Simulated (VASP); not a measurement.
# Al₂O₃: electron bands by LDA and TB-mBJ

Corundum (Al₂O₃) (space group R3̄c, No. 167), a = 4.734 Å and c = 12.903 Å. The same cell and path were run with LDA and TB-mBJ in VASP. Each set has its zero at its own valence-band top.

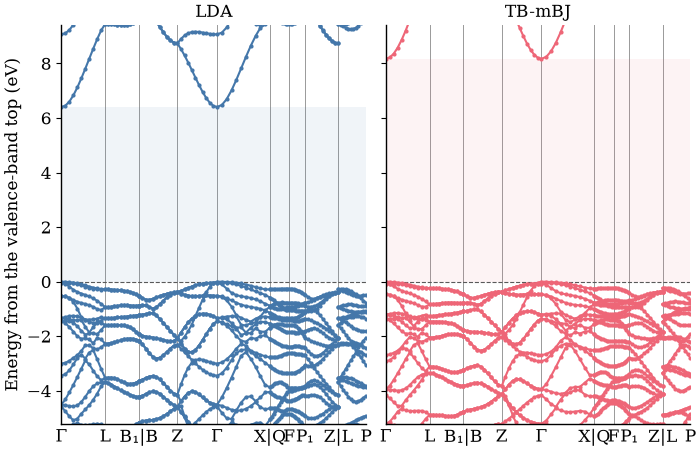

| functional | gap on the path (eV) | smallest vertical gap (eV) | valence top | conduction bottom |
| --- | --- | --- | --- | --- |
| LDA | 6.40 | 6.40 | Γ | Γ |
| TB-mBJ | 8.17 | 8.17 | Γ | Γ |

TB-mBJ gives the widest gap on this path, 8.17 eV, and LDA the narrowest, 6.40 eV: 1.77 eV apart. Both band edges stay at the same points.

Values given without a source come from calculations.

What the underlying runs cost (VASP, SCF and bands, Al2O3, 10 atoms, k-mesh 6×6×6, cutoff 520 eV), all on 8 MPI ranks of Intel Xeon 6975P-C (Granite Rapids), shared host:

| level | wall time |
| --- | --- |
| LDA | 27 s |
| TB-mBJ | 70 s |
